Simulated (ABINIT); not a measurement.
## What self-consistency adds to GW gaps

Aim: the change of gap from eigenvalue and quasiparticle self-consistency over a set of crystals.

Gaps and energies not marked as measured are computed: ABINIT 10.8.3, plane waves, norm-conserving files.

The database entry behind the starting cell differs from later determinations by our own check (c about 0.5 % short), so it need not match the best structure at ambient conditions.

## 1. Method

Loops that did not settle are left out of this table. Each loop was run until the gap settled to 0.01 to 0.02 eV. evGW0 updates the levels in G alone, evGW those in G and W, QSGW levels and orbitals. Where a scheme ran at other bands or cutoff, its change from its own G0W0 step is added to the G0W0 column.

One of the inputs, for KMgH3 (Pm-3m):

```
acell 3*1.0 Angstrom
rprim 
  4.025000000000 0.000000000000 0.000000000000
  0.000000000000 4.025000000000 0.000000000000
  0.000000000000 0.000000000000 4.025000000000
ntypat 3
znucl 19 12 1
natom 5
typat 1 2 3 3 3
xred 
  0.000000000000 0.000000000000 0.000000000000
  0.500000000000 0.500000000000 0.500000000000
  0.000000000000 0.500000000000 0.500000000000
  0.500000000000 0.000000000000 0.500000000000
  0.500000000000 0.500000000000 0.000000000000
pp_dirpath "pseudos"
pseudos "K.upf, Mg.upf, H.upf"
ecut 38
ngkpt 2 2 2
nshiftk 1
shiftk 0 0 0
kptopt 1
chksymbreak 0
istwfk *1
occopt 1
irdwfk 1
optdriver 4
nband 54
gwcalctyp 0
ecutsigx 38
symsigma 1
nkptgw 3
kptgw 
  0.5000000000 0.0000000000 0.0000000000
  0.5000000000 0.5000000000 0.5000000000
  0.0000000000 0.0000000000 0.0000000000
bdgw 
  10 13
  9 15
  10 14
ecuteps 3.9
irdscr 1
ppmodel 1
indata_prefix "in"
outdata_prefix "out"
tmpdata_prefix "tmp"
```

## 2. The crystals

```csv
crystal,space group,atoms,Å³/atom,start,mesh,bands,screening cutoff (eV)
KMgH3 (Pm-3m),Pm-3m,5,13.0,LDA,2×2×2,54,106.1
BP (P6_3mc),P6_3mc,4,11.6,LDA,3×3×2,34,87.1
SiC (F-43m),F-43m,2,10.3,PBE,6×6×6,29,130.6
RbCaH3 (Pm-3m),Pm-3m,5,18.8,LDA,2×2×2,49,87.1
SnS2 (Berndtite-2T),P-3m1,3,22.4,PBEsol,3×3×2,98,130.6
BeTe (F-43m),F-43m,2,22.7,PBE,4×4×4,87,136.1
```

## 3. Gaps on the mesh

In eV.

```csv
crystal,start,G0W0,evGW0,evGW,QSGW
KMgH3 (Pm-3m),2.05,4.17,4.50,5.06,5.21
BP (P6_3mc),0.92,1.58,1.68,1.78,1.85
SiC (F-43m),1.36,1.90,2.00,2.19,2.38
RbCaH3 (Pm-3m),2.93,5.35,-,-,6.29
SnS2 (Berndtite-2T),1.82,2.80,2.91,3.08,3.09
BeTe (F-43m),2.03,2.73,2.84,3.02,3.02
```

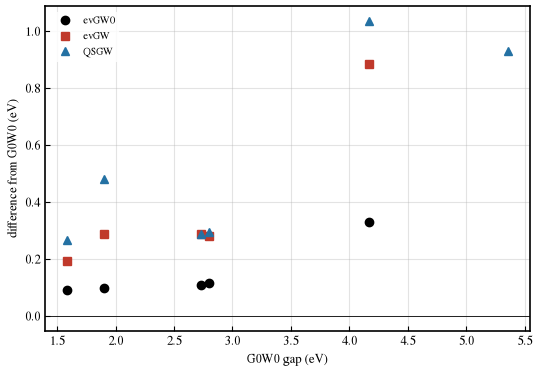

Each treatment against G0W0.

## 4. Differences

```csv
treatment,crystals,mean change from G0W0 (eV),least,most,mean change (% of the gap)
evGW0,5,+0.15,+0.09,+0.33,+5
evGW,5,+0.39,+0.19,+0.89,+14
QSGW,6,+0.55,+0.27,+1.03,+18
```

## 5. What came out

```yaml
crystals: 6
nearest_to_g0w0: evGW0, +0.15 eV on average
farthest_from_g0w0: QSGW, +0.55 eV on average
```

In words: Against G0W0 the mean changes are +0.15 eV (evGW0), +0.39 eV (evGW) and +0.55 eV (QSGW). Updating W usually weakens the screening, since the gap it sees is wider. Relative to its gap, SiC (F-43m) responds most to QSGW: +0.48 eV on 1.90 eV. For evGW0 the change grows with the gap (correlation 0.90). For evGW the change grows with the gap (correlation 0.90). Vertex terms are left out. For KMgH3 and RbCaH3: this is the ideal cubic cell; many perovskites, halides above all, are cubic only on average, and local tilts or off-centring can widen the gap. In the updated screening the q = 0 part is built from Kohn-Sham bands under a rigid shift, the other q from the quasiparticle levels. For BeTe, RbCaH3 and SnS2: the many-body steps are scalar-relativistic: spin-orbit coupling is not in them.

Wall times in the study that this comes from, which may hold more runs than are used here (ABINIT), on shared hosts:

| run | level | formula | atoms | k-mesh | cutoff | bands | screening cutoff | frequencies | hardware | runs | wall time |
| --- | --- | --- | --- | --- | --- | --- | --- | --- | --- | --- | --- |
| SCF | PBE | BeTe | 2 | 6×6×6 | 49 Ha | – | – | – | 8 MPI ranks of Arm Neoverse N1 | 1 | 18 s |
| bands | PBE | BeTe | 2 | – | 49 Ha | – | – | – | 8 MPI ranks of Arm Neoverse N1 | 1 | 24 s |
| states at fixed density | PBE | BeTe | 2 | 4×4×4 | 49 Ha | 140 | – | – | 8 MPI ranks of Arm Neoverse N1 | 1 | 3.7 min |
| screening | PBE | BeTe | 2 | 4×4×4 | 49 Ha | 132 | 6 Ha | plasmon pole | 8 MPI ranks of Arm Neoverse N1 | 1 | 83 s |
| G0W0 self-energy | PBE | BeTe | 2 | 4×4×4 | 49 Ha | 132 | 6 Ha | plasmon pole | 8 MPI ranks of Arm Neoverse N1 | 1 | 12 s |
| evGW0 self-energy, one cycle | PBE | BeTe | 2 | 4×4×4 | 49 Ha | 132 | 6 Ha | plasmon pole | 8 MPI ranks of Arm Neoverse N1 | 3 | 90 to 96 s each |
| screening, one cycle | PBE | BeTe | 2 | 4×4×4 | 49 Ha | 132 | 6 Ha | plasmon pole | 8 MPI ranks of Arm Neoverse N1 | 4 | 15 to 85 s each |
| evGW self-energy, one cycle | PBE | BeTe | 2 | 4×4×4 | 49 Ha | 132 | 6 Ha | plasmon pole | 8 MPI ranks of Arm Neoverse N1 | 2 | 96 s to 1.8 min each |
| SCF | PBE | BeTe | 2 | 6×6×6 | 49 Ha | – | – | – | 8 MPI ranks of Arm Neoverse V1 | 1 | 11 s |
| bands | PBE | BeTe | 2 | – | 49 Ha | – | – | – | 8 MPI ranks of Arm Neoverse V1 | 1 | 13 s |
| states at fixed density | PBE | BeTe | 2 | 4×4×4 | 49 Ha | 95 | – | – | 8 MPI ranks of Arm Neoverse V1 | 1 | 18 s |
| screening | PBE | BeTe | 2 | 4×4×4 | 49 Ha | 87 | 5 Ha | plasmon pole | 8 MPI ranks of Arm Neoverse V1 | 1 | 17 s |
| G0W0 self-energy | PBE | BeTe | 2 | 4×4×4 | 49 Ha | 87 | 5 Ha | plasmon pole | 8 MPI ranks of Arm Neoverse V1 | 1 | 4.9 s |
| QSGW self-energy, one cycle | PBE | BeTe | 2 | 4×4×4 | 49 Ha | 87 | 5 Ha | plasmon pole | 8 MPI ranks of Arm Neoverse V1 | 5 | 90 to 98 s each |
| screening, one cycle | PBE | BeTe | 2 | 4×4×4 | 49 Ha | 87 | 5 Ha | plasmon pole | 8 MPI ranks of Arm Neoverse V1 | 8 | 5 to 17 s each |
| SCF | PBEsol | SnS2 | 3 | 6×6×4 | 38 Ha | – | – | – | 4 MPI ranks of Arm Neoverse V1 | 2 | 28 to 30 s each |
| bands | PBEsol | SnS2 | 3 | – | 38 Ha | – | – | – | 4 MPI ranks of Arm Neoverse V1 | 2 | 37 to 41 s each |
| states at fixed density | PBEsol | SnS2 | 3 | 3×3×2 | 38 Ha | 157 to 242 | – | – | 4 MPI ranks of Arm Neoverse V1 | 2 | 54 s to 2 min each |
| screening | PBEsol | SnS2 | 3 | 3×3×2 | 38 Ha | 143 to 220 | 6.1 Ha to 6.6 Ha | plasmon pole | 4 MPI ranks of Arm Neoverse V1 | 2 | 31 to 53 s each |
| G0W0 self-energy | PBEsol | SnS2 | 3 | 3×3×2 | 38 Ha | 143 to 220 | 6.1 Ha to 6.6 Ha | plasmon pole | 4 MPI ranks of Arm Neoverse V1 | 2 | 21 to 40 s each |
| QSGW self-energy, one cycle | PBEsol | SnS2 | 3 | 3×3×2 | 38 Ha | 143 | 6.1 Ha | plasmon pole | 4 MPI ranks of Arm Neoverse V1 | 5 | 1.9 min each |
| screening, one cycle | PBEsol | SnS2 | 3 | 3×3×2 | 38 Ha | 143 to 220 | 6.1 Ha to 6.6 Ha | plasmon pole | 4 MPI ranks of Arm Neoverse V1 | 12 | 12 to 38 s each |
| evGW0 self-energy, one cycle | PBEsol | SnS2 | 3 | 3×3×2 | 38 Ha | 220 | 6.6 Ha | plasmon pole | 4 MPI ranks of Arm Neoverse V1 | 4 | 3.2 min each |
| evGW self-energy, one cycle | PBEsol | SnS2 | 3 | 3×3×2 | 38 Ha | 220 | 6.6 Ha | plasmon pole | 4 MPI ranks of Arm Neoverse V1 | 2 | 3.2 min each |
| SCF | PBEsol | SnS2 | 3 | 6×6×4 | 38 Ha | – | – | – | 8 MPI ranks of Arm Neoverse V1 | 1 | 16 s |
| bands | PBEsol | SnS2 | 3 | – | 38 Ha | – | – | – | 8 MPI ranks of Arm Neoverse V1 | 1 | 23 s |
| states at fixed density | PBEsol | SnS2 | 3 | 3×3×2 | 38 Ha | 106 | – | – | 8 MPI ranks of Arm Neoverse V1 | 1 | 17 s |
| screening | PBEsol | SnS2 | 3 | 3×3×2 | 38 Ha | 98 | 4.8 Ha | plasmon pole | 8 MPI ranks of Arm Neoverse V1 | 1 | 12 s |
| G0W0 self-energy | PBEsol | SnS2 | 3 | 3×3×2 | 38 Ha | 98 | 4.8 Ha | plasmon pole | 8 MPI ranks of Arm Neoverse V1 | 1 | 6 s |
| evGW0 self-energy, one cycle | PBEsol | SnS2 | 3 | 3×3×2 | 38 Ha | 98 | 4.8 Ha | plasmon pole | 8 MPI ranks of Arm Neoverse V1 | 4 | 25 s each |
| screening, one cycle | PBEsol | SnS2 | 3 | 3×3×2 | 38 Ha | 98 | 4.8 Ha | plasmon pole | 8 MPI ranks of Arm Neoverse V1 | 4 | 6 to 8.3 s each |
| evGW self-energy, one cycle | PBEsol | SnS2 | 3 | 3×3×2 | 38 Ha | 98 | 4.8 Ha | plasmon pole | 8 MPI ranks of Arm Neoverse V1 | 2 | 25 s each |
| SCF | LDA | RbCaH3; KMgH3 | 5 | 4×4×4 to 6×6×6 | 31 Ha to 38 Ha | – | – | – | 4 MPI ranks of Arm Neoverse V1 | 2 | 13 to 18 s each |
| states at fixed density | LDA | RbCaH3; KMgH3 | 5 | 2×2×2 | 31 Ha to 38 Ha | 53 to 58 | – | – | 4 MPI ranks of Arm Neoverse V1 | 2 | 9 to 11 s each |
| screening | LDA | RbCaH3; KMgH3 | 5 | 2×2×2 | 31 Ha to 38 Ha | 49 to 54 | 3.2 Ha to 3.9 Ha | plasmon pole | 4 MPI ranks of Arm Neoverse V1 | 2 | 4.5 to 5 s each |
| G0W0 self-energy | LDA | RbCaH3; KMgH3 | 5 | 2×2×2 | 31 Ha to 38 Ha | 49 to 54 | 3.2 Ha to 3.9 Ha | plasmon pole | 4 MPI ranks of Arm Neoverse V1 | 2 | 4.5 to 5 s each |
| QSGW self-energy, one cycle | LDA | RbCaH3 | 5 | 2×2×2 | 31 Ha | 49 | 3.2 Ha | plasmon pole | 4 MPI ranks of Arm Neoverse V1 | 9 | 15 to 20 s each |
| screening, one cycle | LDA | RbCaH3; KMgH3 | 5 | 2×2×2 | 31 Ha to 38 Ha | 49 to 54 | 3.2 Ha to 3.9 Ha | plasmon pole | 4 MPI ranks of Arm Neoverse V1 | 22 | 3.4 to 5.1 s each |
| SCF | PBE | SiC | 2 | 8×8×8 | 37 Ha | – | – | – | 4 MPI ranks of Arm Neoverse V1 | 2 | 4.2 s each |
| bands | PBE | SiC | 2 | – | 37 Ha | – | – | – | 4 MPI ranks of Arm Neoverse V1 | 2 | 3.7 to 3.8 s each |
| states at fixed density | PBE | SiC | 2 | 6×6×6 | 37 Ha | 33 to 165 | – | – | 4 MPI ranks of Arm Neoverse V1 | 2 | 4.2 to 15 s each |
| screening | PBE | SiC | 2 | 6×6×6 | 37 Ha | 29 to 157 | 4.8 Ha to 9.6 Ha | plasmon pole | 4 MPI ranks of Arm Neoverse V1 | 2 | 11 to 70 s each |
| G0W0 self-energy | PBE | SiC | 2 | 6×6×6 | 37 Ha | 29 to 157 | 4.8 Ha to 9.6 Ha | plasmon pole | 4 MPI ranks of Arm Neoverse V1 | 2 | 2.9 to 18 s each |
| evGW0 self-energy, one cycle | PBE | SiC | 2 | 6×6×6 | 37 Ha | 29 to 157 | 4.8 Ha to 9.6 Ha | plasmon pole | 4 MPI ranks of Arm Neoverse V1 | 6 | 36 s to 11 min each |
| screening, one cycle | PBE | SiC | 2 | 6×6×6 | 37 Ha | 29 to 157 | 4.8 Ha to 9.6 Ha | plasmon pole | 4 MPI ranks of Arm Neoverse V1 | 12 | 2.4 to 71 s each |
| evGW self-energy, one cycle | PBE | SiC | 2 | 6×6×6 | 37 Ha | 29 to 157 | 4.8 Ha to 9.6 Ha | plasmon pole | 4 MPI ranks of Arm Neoverse V1 | 6 | 36 s to 11 min each |
| SCF | PBE | SiC | 2 | 8×8×8 | 37 Ha | – | – | – | 8 MPI ranks of Arm Neoverse V2 | 1 | 2.6 s |
| bands | PBE | SiC | 2 | – | 37 Ha | – | – | – | 8 MPI ranks of Arm Neoverse V2 | 1 | 2.5 s |
| states at fixed density | PBE | SiC | 2 | 6×6×6 | 37 Ha | 165 | – | – | 8 MPI ranks of Arm Neoverse V2 | 1 | 6.8 s |
| screening | PBE | SiC | 2 | 6×6×6 | 37 Ha | 157 | 13.2 Ha | plasmon pole | 8 MPI ranks of Arm Neoverse V2 | 1 | 39 s |
| G0W0 self-energy | PBE | SiC | 2 | 6×6×6 | 37 Ha | 157 | 13.2 Ha | plasmon pole | 8 MPI ranks of Arm Neoverse V2 | 1 | 34 s |
| evGW0 self-energy, one cycle | PBE | SiC | 2 | 6×6×6 | 37 Ha | 157 | 13.2 Ha | plasmon pole | 8 MPI ranks of Arm Neoverse V2 | 3 | 14 min each |
| screening, one cycle | PBE | SiC | 2 | 6×6×6 | 37 Ha | 157 | 13.2 Ha | plasmon pole | 8 MPI ranks of Arm Neoverse V2 | 6 | 3.3 to 39 s each |
| evGW self-energy, one cycle | PBE | SiC | 2 | 6×6×6 | 37 Ha | 157 | 13.2 Ha | plasmon pole | 8 MPI ranks of Arm Neoverse V2 | 3 | 14 min each |
| SCF | PBE | SiC | 2 | 8×8×8 | 37 Ha | – | – | – | 8 MPI ranks of AMD EPYC 7R43 (Zen 3) | 1 | 7 s |
| bands | PBE | SiC | 2 | – | 37 Ha | – | – | – | 8 MPI ranks of AMD EPYC 7R43 (Zen 3) | 1 | 7 s |
| states at fixed density | PBE | SiC | 2 | 6×6×6 | 37 Ha | 107 | – | – | 8 MPI ranks of AMD EPYC 7R43 (Zen 3) | 1 | 12 s |
| screening | PBE | SiC | 2 | 6×6×6 | 37 Ha | 99 | 8 Ha | plasmon pole | 8 MPI ranks of AMD EPYC 7R43 (Zen 3) | 1 | 38 s |
| G0W0 self-energy | PBE | SiC | 2 | 6×6×6 | 37 Ha | 99 | 8 Ha | plasmon pole | 8 MPI ranks of AMD EPYC 7R43 (Zen 3) | 1 | 14 s |
| QSGW self-energy, one cycle | PBE | SiC | 2 | 6×6×6 | 37 Ha | 99 | 8 Ha | plasmon pole | 8 MPI ranks of AMD EPYC 7R43 (Zen 3) | 6 | 6 to 8.2 min each |
| screening, one cycle | PBE | SiC | 2 | 6×6×6 | 37 Ha | 99 | 8 Ha | plasmon pole | 8 MPI ranks of AMD EPYC 7R43 (Zen 3) | 10 | 3 to 33 s each |
| SCF | LDA | BP; KMgH3 | 4 to 5 | 6×6×4 to 6×6×6 | 34 Ha to 38 Ha | – | – | – | 4 MPI ranks of Arm Neoverse V2 | 3 | 5.7 to 14 s each |
| bands | LDA | BP; KMgH3 | 4 to 5 | – | 34 Ha to 38 Ha | – | – | – | 4 MPI ranks of Arm Neoverse V2 | 3 | 9.1 to 24 s each |
| states at fixed density | LDA | BP; KMgH3 | 4 to 5 | 2×2×2 to 3×3×2 | 34 Ha to 38 Ha | 38 to 55 | – | – | 4 MPI ranks of Arm Neoverse V2 | 3 | 4.9 to 6.3 s each |
| screening | LDA | BP; KMgH3 | 4 to 5 | 2×2×2 to 3×3×2 | 34 Ha to 38 Ha | 34 to 51 | 3.2 Ha to 3.9 Ha | plasmon pole | 4 MPI ranks of Arm Neoverse V2 | 3 | 2.8 to 3.3 s each |
| G0W0 self-energy | LDA | BP; KMgH3 | 4 to 5 | 2×2×2 to 3×3×2 | 34 Ha to 38 Ha | 34 to 51 | 3.2 Ha to 3.9 Ha | plasmon pole | 4 MPI ranks of Arm Neoverse V2 | 3 | 2.2 to 3.3 s each |
| evGW0 self-energy, one cycle | LDA | BP | 4 | 3×3×2 | 34 Ha | 51 | 3.9 Ha | plasmon pole | 4 MPI ranks of Arm Neoverse V2 | 3 | 9.5 s each |
| screening, one cycle | LDA | BP; KMgH3 | 4 to 5 | 2×2×2 to 3×3×2 | 34 Ha to 38 Ha | 34 to 51 | 3.2 Ha to 3.9 Ha | plasmon pole | 4 MPI ranks of Arm Neoverse V2 | 28 | 2.3 to 3.1 s each |
| evGW self-energy, one cycle | LDA | BP | 4 | 3×3×2 | 34 Ha | 51 | 3.9 Ha | plasmon pole | 4 MPI ranks of Arm Neoverse V2 | 2 | 9.5 s each |
| QSGW self-energy, one cycle | LDA | BP; KMgH3 | 4 to 5 | 2×2×2 to 3×3×2 | 34 Ha to 38 Ha | 34 to 37 | 3.2 Ha | plasmon pole | 4 MPI ranks of Arm Neoverse V2 | 14 | 5.1 to 6.9 s each |
| bands | LDA | KMgH3 | 5 | – | 38 Ha | – | – | – | 4 MPI ranks of Arm Neoverse V1 | 1 | 31 s |
| evGW0 self-energy, one cycle | LDA | KMgH3 | 5 | 2×2×2 | 38 Ha | 54 | 3.9 Ha | plasmon pole | 4 MPI ranks of Arm Neoverse V1 | 4 | 9.1 s each |
| evGW self-energy, one cycle | LDA | KMgH3 | 5 | 2×2×2 | 38 Ha | 54 | 3.9 Ha | plasmon pole | 4 MPI ranks of Arm Neoverse V1 | 3 | 9 to 9.1 s each |

Each time is that of one step. Some steps read the files of earlier runs, which need not all be listed here.

[Logs are printed without paths, hosts, clocks, repeated set-up lines and the standing remarks that a program may print on its own settings, such as how far it seeks lower states.]

[Left out beforehand: crystals with runaway screening, known faults of the files or negative or very small gaps, and measured values struck by readers.]

[Hosts, paths, dates, database ids (printed as entryN), source tags and the programs' standing remarks are cut or masked in the printed files.]
